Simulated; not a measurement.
# SiGeH₆ (singlet): RPA-PBE over a scan of the distance Ge1–H5 along a hydrogen transfer, cc-pVDZ

How well do these functionals follow the top wave-function level for SiGeH₆ (singlet) over a scan of the distance Ge1–H5 along a hydrogen transfer?

The runs use an electronic-structure code, Gaussian basis; cc-pVDZ, all electrons in the functionals, frozen cores in the correlation of double hybrids and RPA.

To be run: RPA-PBE, at 1.427 Å; 1.534 Å; 1.589 Å; 1.644 Å; 1.698 Å; 1.753 Å; 1.808 Å; 1.862 Å; 1.917 Å.

6 further runs of the same task are left out: 6 that didn't finish.

## (1) The system

The geometry derives from fragments relaxed apart (PBE0/def2-TZVP) and kept rigid, so it is no stationary point. A hydrogen atom is moved between rigid fragments. No spin-orbit coupling is included. The filled d shell of Ge may be among the frozen orbitals whatever the setting's name suggests; the logs give the count.

8 atoms, charge 0, spin multiplicity 1.

Atoms are counted from 1 here; the program's logs count them from 0.

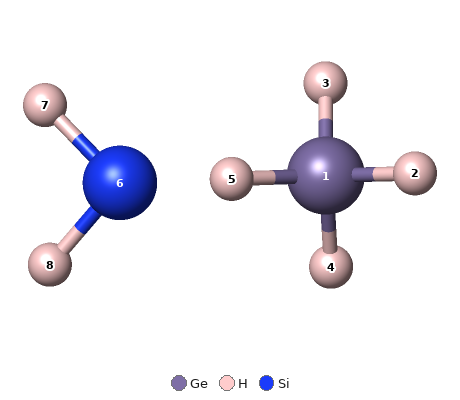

The geometry (germanium purple, hydrogen pink, silicon blue); atoms are numbered from 1 in the order of the file.

Coordinates:

```mol
GeH6Si
  3D, bonds by distance, orders not assigned

  8  6  0  0  0  0  0  0  0  0999 V2000
   -0.9580    0.0165    0.0000 Ge  0  0
   -1.4694    1.4631    0.0000 H   0  0
   -1.4694   -0.7068    1.2528 H   0  0
   -1.4694   -0.7068   -1.2528 H   0  0
    0.5764    0.0165    0.0000 H   0  0
    2.3990    0.0165    0.0000 Si  0  0
    3.0112   -0.8578    1.0900 H   0  0
    3.0112   -0.8578   -1.0900 H   0  0
  1  2  8  0
  1  3  8  0
  1  4  8  0
  1  5  8  0
  6  7  8  0
  6  8  8  0
M  END
```

No dispersion term is added.

The geometry shown and the zero of energy belong to the point 1.534 Å. The yardstick, UCCSD(T), and other wave-function levels (R restricted, U unrestricted, valence and pair active spaces) come from earlier runs.

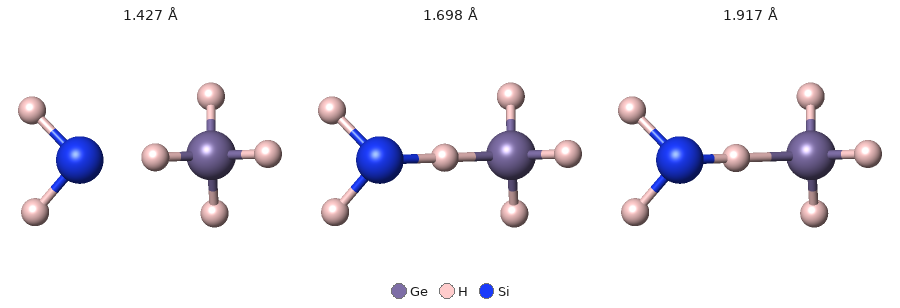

Three points of the scan; sticks are drawn by distance.

## (2) RPA-PBE, 1.427 Å

in.yaml reads:

```yaml
crystal:
  periodic: [false, false, false]
  atoms:
    - {symbol: Ge, position_ang: [-0.956947, 0.016507, 0.000000]}
    - {symbol: H, position_ang: [-1.468397, 1.463106, 0.000001]}
    - {symbol: H, position_ang: [-1.468396, -0.706793, 1.252791]}
    - {symbol: H, position_ang: [-1.468397, -0.706793, -1.252792]}
    - {symbol: H, position_ang: [0.470053, 0.016507, 0.000000]}
    - {symbol: Si, position_ang: [2.400053, 0.016507, 0.000000]}
    - {symbol: H, position_ang: [3.012234, -0.857778, 1.090012]}
    - {symbol: H, position_ang: [3.012233, -0.857777, -1.090013]}
basis:
  gaussian: {orbitals: cc-pVDZ}
magnetization: {spin_polarized: true, initial_magnetization: 0}
hamiltonian: {xc: {name: PBE}}
correlation: {method: rpa, electrons: outside_noble_gas}
```

Started as:

```sh
$ dft run in.yaml --threads 1 --pin off --events-out ev --progress --plain --max-ram 2393MiB
```

The log of the run:

```text
Functional definition: PBE
  name "PBE"
  cite "Perdew, Burke & Ernzerhof, Phys. Rev. Lett. 77, 3865 (1996) doi:10.1103/PhysRevLett.77.3865"
  parent pbe
  parameter kappa = 0.804
  parameter beta = 0.06672455060314922
  exchange = pbe_x(kappa = kappa, mu = beta*pi^2/3)
  correlation = pbe_c(beta = beta)
768 factors; integrals over basis functions are off by at most 1.3e-3 eV
mean field evaluation 1: about -64475.1965 eV, gradient 1.1e1 eV
mean field evaluation 2: about -64475.1924 eV, gradient 1.1e1 eV
mean field evaluation 4: about -64476.1214 eV, gradient 3.5e0 eV
mean field evaluation 8: about -64476.2758 eV, gradient 4.1e-2 eV
mean field evaluation 16: about -64476.2758 eV, gradient 1.8e-6 eV
mean field evaluation 32: about -64476.1412 eV, gradient 1.3e0 eV
mean field -64476.27581489 eV, -2369.4594326078 hartree, gradient 1.8e-6 eV, S^2 0.000000; 3 other end points of the search recorded, 0 dependent functions left out
19 core orbitals not correlated: weight in the atoms' cores, before any rotation towards them, 0.997 or more for the frozen orbitals, at most 0.001 for the correlated occupied ones
reference -64425.59853429 eV, -2367.5970768959 hartree; 7, 7 occupied and 49, 49 virtual orbitals, 768 factors
Total energy: -64437.91415600 eV, -2368.0496676459 hartree
```

Wall time 5.5 s (1 thread of AMD EPYC 7R43, shared host).

From the report: ⟨S²⟩ of the determinant 0.000 (pure singlet: 0.00).

## (3) RPA-PBE, 1.534 Å

in.yaml reads:

```yaml
crystal:
  periodic: [false, false, false]
  atoms:
    - {symbol: Ge, position_ang: [-0.957960, 0.016507, 0.000000]}
    - {symbol: H, position_ang: [-1.469410, 1.463106, 0.000001]}
    - {symbol: H, position_ang: [-1.469410, -0.706793, 1.252791]}
    - {symbol: H, position_ang: [-1.469410, -0.706793, -1.252792]}
    - {symbol: H, position_ang: [0.576390, 0.016507, 0.000000]}
    - {symbol: Si, position_ang: [2.399040, 0.016507, 0.000000]}
    - {symbol: H, position_ang: [3.011220, -0.857778, 1.090012]}
    - {symbol: H, position_ang: [3.011220, -0.857777, -1.090013]}
basis:
  gaussian: {orbitals: cc-pVDZ}
magnetization: {spin_polarized: true, initial_magnetization: 0}
hamiltonian: {xc: {name: PBE}}
correlation: {method: rpa, electrons: outside_noble_gas}
```

The command is unchanged.

The log of the run (excerpt; [...] marks lines left out):

```text
Functional definition: PBE
  name "PBE"
  cite "Perdew, Burke & Ernzerhof, Phys. Rev. Lett. 77, 3865 (1996) doi:10.1103/PhysRevLett.77.3865"
  parent pbe
[...]
767 factors; integrals over basis functions are off by at most 1.3e-3 eV
[...]
mean field -64476.49161144 eV, -2369.4673629846 hartree, gradient 1.9e-6 eV, S^2 0.000000; 3 other end points of the search recorded, 0 dependent functions left out
19 core orbitals not correlated: weight in the atoms' cores, before any rotation towards them, 0.998 or more for the frozen orbitals, at most 0.001 for the correlated occupied ones
reference -64425.66420249 eV, -2367.5994901578 hartree; 7, 7 occupied and 49, 49 virtual orbitals, 767 factors
Total energy: -64438.07206990 eV, -2368.0554708750 hartree
```

Wall time 4.9 s (1 thread of AMD EPYC 7R43, shared host).

From the report: ⟨S²⟩ of the determinant 0.000 (pure singlet: 0.00).

## (4) RPA-PBE, 1.589 Å

in.yaml reads:

```yaml
crystal:
  periodic: [false, false, false]
  atoms:
    - {symbol: Ge, position_ang: [-0.958476, 0.016507, 0.000000]}
    - {symbol: H, position_ang: [-1.469926, 1.463106, 0.000001]}
    - {symbol: H, position_ang: [-1.469926, -0.706793, 1.252791]}
    - {symbol: H, position_ang: [-1.469926, -0.706793, -1.252792]}
    - {symbol: H, position_ang: [0.630524, 0.016507, 0.000000]}
    - {symbol: Si, position_ang: [2.398524, 0.016507, 0.000000]}
    - {symbol: H, position_ang: [3.010704, -0.857778, 1.090012]}
    - {symbol: H, position_ang: [3.010704, -0.857777, -1.090013]}
basis:
  gaussian: {orbitals: cc-pVDZ}
magnetization: {spin_polarized: true, initial_magnetization: 0}
hamiltonian: {xc: {name: PBE}}
correlation: {method: rpa, electrons: outside_noble_gas}
```

Launched as before.

The log of the run (excerpt; [...] marks lines left out):

```text
Functional definition: PBE
  name "PBE"
  cite "Perdew, Burke & Ernzerhof, Phys. Rev. Lett. 77, 3865 (1996) doi:10.1103/PhysRevLett.77.3865"
  parent pbe
[...]
767 factors; integrals over basis functions are off by at most 1.3e-3 eV
[...]
mean field -64476.52808558 eV, -2369.4687033847 hartree, gradient 1.8e-6 eV, S^2 0.000000; 3 other end points of the search recorded, 0 dependent functions left out
19 core orbitals not correlated: weight in the atoms' cores, before any rotation towards them, 0.998 or more for the frozen orbitals, at most 0.001 for the correlated occupied ones
reference -64425.61494604 eV, -2367.5976800167 hartree; 7, 7 occupied and 49, 49 virtual orbitals, 767 factors
Total energy: -64438.07942112 eV, -2368.0557410272 hartree
```

It took 5 s on 1 thread of AMD EPYC 7R43, shared host.

From the report: ⟨S²⟩ of the determinant 0.000 (pure singlet: 0.00).

From 1.534 Å: -0.007 eV.

## (5) RPA-PBE, 1.644 Å

in.yaml reads:

```yaml
crystal:
  periodic: [false, false, false]
  atoms:
    - {symbol: Ge, position_ang: [-0.958995, 0.016507, 0.000000]}
    - {symbol: H, position_ang: [-1.470445, 1.463106, 0.000001]}
    - {symbol: H, position_ang: [-1.470445, -0.706793, 1.252791]}
    - {symbol: H, position_ang: [-1.470445, -0.706793, -1.252792]}
    - {symbol: H, position_ang: [0.685005, 0.016507, 0.000000]}
    - {symbol: Si, position_ang: [2.398005, 0.016507, 0.000000]}
    - {symbol: H, position_ang: [3.010185, -0.857778, 1.090012]}
    - {symbol: H, position_ang: [3.010185, -0.857777, -1.090013]}
basis:
  gaussian: {orbitals: cc-pVDZ}
magnetization: {spin_polarized: true, initial_magnetization: 0}
hamiltonian: {xc: {name: PBE}}
correlation: {method: rpa, electrons: outside_noble_gas}
```

The command is unchanged.

The log of the run (excerpt; [...] marks lines left out):

```text
Functional definition: PBE
  name "PBE"
  cite "Perdew, Burke & Ernzerhof, Phys. Rev. Lett. 77, 3865 (1996) doi:10.1103/PhysRevLett.77.3865"
  parent pbe
[...]
767 factors; integrals over basis functions are off by at most 1.3e-3 eV
[...]
mean field -64476.52746850 eV, -2369.4686807075 hartree, gradient 2.2e-6 eV, S^2 0.000000; 3 other end points of the search recorded, 0 dependent functions left out
19 core orbitals not correlated: weight in the atoms' cores, before any rotation towards them, 0.998 or more for the frozen orbitals, at most 0.001 for the correlated occupied ones
reference -64425.52432953 eV, -2367.5943499213 hartree; 7, 7 occupied and 49, 49 virtual orbitals, 767 factors
Total energy: -64438.05219348 eV, -2368.0547404297 hartree
```

It took 4.9 s on 1 thread of AMD EPYC 7R43, shared host.

From the report: ⟨S²⟩ of the determinant 0.000 (pure singlet: 0.00).

From 1.534 Å: +0.020 eV.

## (6) RPA-PBE, 1.698 Å

in.yaml reads:

```yaml
crystal:
  periodic: [false, false, false]
  atoms:
    - {symbol: Ge, position_ang: [-0.959505, 0.016507, 0.000000]}
    - {symbol: H, position_ang: [-1.470955, 1.463106, 0.000001]}
    - {symbol: H, position_ang: [-1.470955, -0.706793, 1.252791]}
    - {symbol: H, position_ang: [-1.470955, -0.706793, -1.252792]}
    - {symbol: H, position_ang: [0.738495, 0.016507, 0.000000]}
    - {symbol: Si, position_ang: [2.397495, 0.016507, 0.000000]}
    - {symbol: H, position_ang: [3.009675, -0.857778, 1.090012]}
    - {symbol: H, position_ang: [3.009675, -0.857777, -1.090013]}
basis:
  gaussian: {orbitals: cc-pVDZ}
magnetization: {spin_polarized: true, initial_magnetization: 0}
hamiltonian: {xc: {name: PBE}}
correlation: {method: rpa, electrons: outside_noble_gas}
```

The command is unchanged.

The log of the run (excerpt; [...] marks lines left out):

```text
Functional definition: PBE
  name "PBE"
  cite "Perdew, Burke & Ernzerhof, Phys. Rev. Lett. 77, 3865 (1996) doi:10.1103/PhysRevLett.77.3865"
  parent pbe
[...]
767 factors; integrals over basis functions are off by at most 1.2e-3 eV
[...]
mean field -64476.49561439 eV, -2369.4675100903 hartree, gradient 2.1e-6 eV, S^2 0.000000; 4 other end points of the search recorded, 0 dependent functions left out
19 core orbitals not correlated: weight in the atoms' cores, before any rotation towards them, 0.999 or more for the frozen orbitals, at most 0.001 for the correlated occupied ones
reference -64425.40264279 eV, -2367.5898780162 hartree; 7, 7 occupied and 49, 49 virtual orbitals, 767 factors
Total energy: -64437.99855862 eV, -2368.0527693851 hartree
```

It took 8 s on 1 thread of AMD EPYC 7R43, shared host.

From the report: ⟨S²⟩ of the determinant 0.000 (pure singlet: 0.00).

From 1.534 Å: +0.074 eV.

## (7) RPA-PBE, 1.753 Å

in.yaml reads:

```yaml
crystal:
  periodic: [false, false, false]
  atoms:
    - {symbol: Ge, position_ang: [-0.960024, 0.016507, 0.000000]}
    - {symbol: H, position_ang: [-1.471474, 1.463106, 0.000001]}
    - {symbol: H, position_ang: [-1.471474, -0.706793, 1.252791]}
    - {symbol: H, position_ang: [-1.471474, -0.706793, -1.252792]}
    - {symbol: H, position_ang: [0.792976, 0.016507, 0.000000]}
    - {symbol: Si, position_ang: [2.396976, 0.016507, 0.000000]}
    - {symbol: H, position_ang: [3.009156, -0.857778, 1.090012]}
    - {symbol: H, position_ang: [3.009156, -0.857777, -1.090013]}
basis:
  gaussian: {orbitals: cc-pVDZ}
magnetization: {spin_polarized: true, initial_magnetization: 0}
hamiltonian: {xc: {name: PBE}}
correlation: {method: rpa, electrons: outside_noble_gas}
```

The command is unchanged.

The log of the run (excerpt; [...] marks lines left out):

```text
Functional definition: PBE
  name "PBE"
  cite "Perdew, Burke & Ernzerhof, Phys. Rev. Lett. 77, 3865 (1996) doi:10.1103/PhysRevLett.77.3865"
  parent pbe
[...]
767 factors; integrals over basis functions are off by at most 1.2e-3 eV
[...]
mean field -64476.43332781 eV, -2369.4652211007 hartree, gradient 3.5e-6 eV, S^2 0.000000; 3 other end points of the search recorded, 0 dependent functions left out
19 core orbitals not correlated: weight in the atoms' cores, before any rotation towards them, 0.999 or more for the frozen orbitals, at most 0.001 for the correlated occupied ones
reference -64425.24963615 eV, -2367.5842551258 hartree; 7, 7 occupied and 49, 49 virtual orbitals, 767 factors
Total energy: -64437.91991428 eV, -2368.0498792588 hartree
```

Run time: 7 s. Hardware: 1 thread of AMD EPYC 7R43, shared host.

From the report: ⟨S²⟩ of the determinant 0.000 (pure singlet: 0.00).

From 1.534 Å: +0.152 eV.

## (8) RPA-PBE, 1.808 Å

in.yaml reads:

```yaml
crystal:
  periodic: [false, false, false]
  atoms:
    - {symbol: Ge, position_ang: [-0.960543, 0.016507, 0.000000]}
    - {symbol: H, position_ang: [-1.471993, 1.463106, 0.000001]}
    - {symbol: H, position_ang: [-1.471993, -0.706793, 1.252791]}
    - {symbol: H, position_ang: [-1.471993, -0.706793, -1.252792]}
    - {symbol: H, position_ang: [0.847457, 0.016507, 0.000000]}
    - {symbol: Si, position_ang: [2.396457, 0.016507, 0.000000]}
    - {symbol: H, position_ang: [3.008637, -0.857778, 1.090012]}
    - {symbol: H, position_ang: [3.008637, -0.857777, -1.090013]}
basis:
  gaussian: {orbitals: cc-pVDZ}
magnetization: {spin_polarized: true, initial_magnetization: 0}
hamiltonian: {xc: {name: PBE}}
correlation: {method: rpa, electrons: outside_noble_gas}
```

The command is unchanged.

The log of the run (excerpt; [...] marks lines left out):

```text
Functional definition: PBE
  name "PBE"
  cite "Perdew, Burke & Ernzerhof, Phys. Rev. Lett. 77, 3865 (1996) doi:10.1103/PhysRevLett.77.3865"
  parent pbe
[...]
767 factors; integrals over basis functions are off by at most 1.2e-3 eV
[...]
mean field -64476.33960162 eV, -2369.4617767270 hartree, gradient 1.2e-6 eV, S^2 0.000000; 3 other end points of the search recorded, 0 dependent functions left out
19 core orbitals not correlated: weight in the atoms' cores, before any rotation towards them, 0.999 or more for the frozen orbitals, at most 0.001 for the correlated occupied ones
reference -64425.06813226 eV, -2367.5775849810 hartree; 7, 7 occupied and 49, 49 virtual orbitals, 767 factors
Total energy: -64437.81662036 eV, -2368.0460832773 hartree
```

Run time: 6.5 s. Hardware: 1 thread of AMD EPYC 7R43, shared host.

From the report: ⟨S²⟩ of the determinant 0.000 (pure singlet: 0.00).

From 1.534 Å: +0.255 eV.

## (9) RPA-PBE, 1.862 Å

in.yaml reads:

```yaml
crystal:
  periodic: [false, false, false]
  atoms:
    - {symbol: Ge, position_ang: [-0.961053, 0.016507, 0.000000]}
    - {symbol: H, position_ang: [-1.472503, 1.463106, 0.000001]}
    - {symbol: H, position_ang: [-1.472503, -0.706793, 1.252791]}
    - {symbol: H, position_ang: [-1.472503, -0.706793, -1.252792]}
    - {symbol: H, position_ang: [0.900947, 0.016507, 0.000000]}
    - {symbol: Si, position_ang: [2.395947, 0.016507, 0.000000]}
    - {symbol: H, position_ang: [3.008127, -0.857778, 1.090012]}
    - {symbol: H, position_ang: [3.008127, -0.857777, -1.090013]}
basis:
  gaussian: {orbitals: cc-pVDZ}
magnetization: {spin_polarized: true, initial_magnetization: 0}
hamiltonian: {xc: {name: PBE}}
correlation: {method: rpa, electrons: outside_noble_gas}
```

Launched as before.

The log of the run (excerpt; [...] marks lines left out):

```text
Functional definition: PBE
  name "PBE"
  cite "Perdew, Burke & Ernzerhof, Phys. Rev. Lett. 77, 3865 (1996) doi:10.1103/PhysRevLett.77.3865"
  parent pbe
[...]
766 factors; integrals over basis functions are off by at most 1.2e-3 eV
[...]
mean field -64476.21242623 eV, -2369.4571031174 hartree, gradient 2.7e-6 eV, S^2 0.000000; 3 other end points of the search recorded, 0 dependent functions left out
19 core orbitals not correlated: weight in the atoms' cores, before any rotation towards them, 0.999 or more for the frozen orbitals, at most 0.001 for the correlated occupied ones
reference -64424.85942994 eV, -2367.5699153120 hartree; 7, 7 occupied and 49, 49 virtual orbitals, 766 factors
Total energy: -64437.68701908 eV, -2368.0413205180 hartree
```

Wall time 9 s (1 thread of AMD EPYC 7R43, shared host).

From the report: ⟨S²⟩ of the determinant 0.000 (pure singlet: 0.00).

From 1.534 Å: +0.385 eV.

## (10) RPA-PBE, 1.917 Å

in.yaml reads:

```yaml
crystal:
  periodic: [false, false, false]
  atoms:
    - {symbol: Ge, position_ang: [-0.961572, 0.016507, 0.000000]}
    - {symbol: H, position_ang: [-1.473022, 1.463106, 0.000001]}
    - {symbol: H, position_ang: [-1.473022, -0.706793, 1.252791]}
    - {symbol: H, position_ang: [-1.473022, -0.706793, -1.252792]}
    - {symbol: H, position_ang: [0.955428, 0.016507, 0.000000]}
    - {symbol: Si, position_ang: [2.395428, 0.016507, 0.000000]}
    - {symbol: H, position_ang: [3.007608, -0.857778, 1.090012]}
    - {symbol: H, position_ang: [3.007608, -0.857777, -1.090013]}
basis:
  gaussian: {orbitals: cc-pVDZ}
magnetization: {spin_polarized: true, initial_magnetization: 0}
hamiltonian: {xc: {name: PBE}}
correlation: {method: rpa, electrons: outside_noble_gas}
```

Launched as before.

The log of the run (excerpt; [...] marks lines left out):

```text
Functional definition: PBE
  name "PBE"
  cite "Perdew, Burke & Ernzerhof, Phys. Rev. Lett. 77, 3865 (1996) doi:10.1103/PhysRevLett.77.3865"
  parent pbe
[...]
766 factors; integrals over basis functions are off by at most 1.3e-3 eV
[...]
mean field -64476.03900501 eV, -2369.4507300053 hartree, gradient 1.1e-6 eV, S^2 0.000000; 3 other end points of the search recorded, 0 dependent functions left out
19 core orbitals not correlated: weight in the atoms' cores, before any rotation towards them, 0.999 or more for the frozen orbitals, at most 0.001 for the correlated occupied ones
reference -64424.60903681 eV, -2367.5607135344 hartree; 7, 7 occupied and 49, 49 virtual orbitals, 766 factors
Total energy: -64437.51807051 eV, -2368.0351117727 hartree
```

Wall time 12 s (1 thread of AMD EPYC 7R43, shared host).

From the report: ⟨S²⟩ of the determinant 0.000 (pure singlet: 0.00).

From 1.534 Å: +0.554 eV.

## (11) The comparison

No level is safe as a reference over these points; UCCSD(T) serves as a yardstick only. It comes from earlier runs at the same points. Energies in eV, counted from 1.534 Å; blanks weren't run or aren't comparable.

```
   level  1.427 Å  1.534 Å  1.589 Å  1.644 Å  1.698 Å  1.753 Å  1.808 Å  1.862 Å  1.917 Å
UCCSD(T)    0.145    0.000    0.002    0.040    0.126    0.231    0.363    0.515    0.695
 RPA-PBE    0.158    0.000   -0.007    0.020    0.074    0.152    0.255    0.385    0.554
```

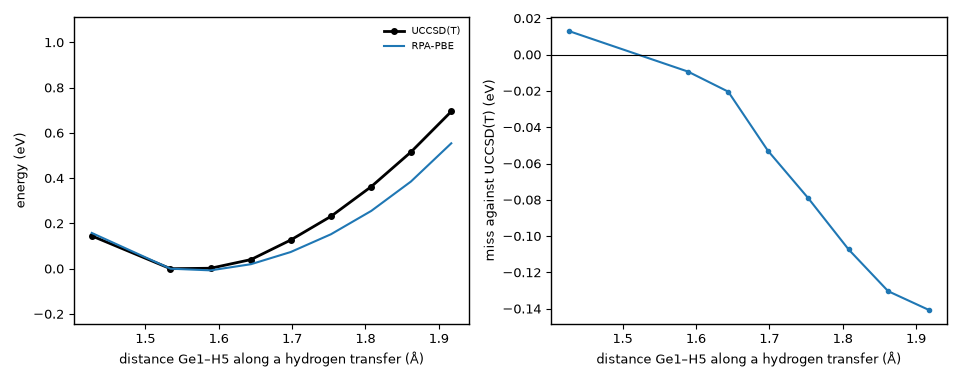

Left: the curves (the axis may cut off levels that run far away). Right: misses against UCCSD(T), in the same colours.

Largest miss and mean time a point (UCCSD(T) took 26 s a point; shared hosts):

```
  level  largest miss (eV)    where  time a point
RPA-PBE             -0.141  1.917 Å         6.9 s
```

## (12) Outcome

| quantity | value |
| --- | --- |
| span of the UCCSD(T) curve | 0.695 eV |
| largest miss, RPA-PBE | -0.141 eV (1.917 Å) |

**Reading.** RPA-PBE strays by up to 0.141 eV, at 1.917 Å. Functionals and the yardstick converge differently with the basis, so part of each miss in cc-pVDZ is the basis. The yardstick itself may be off where one determinant is a poor start.
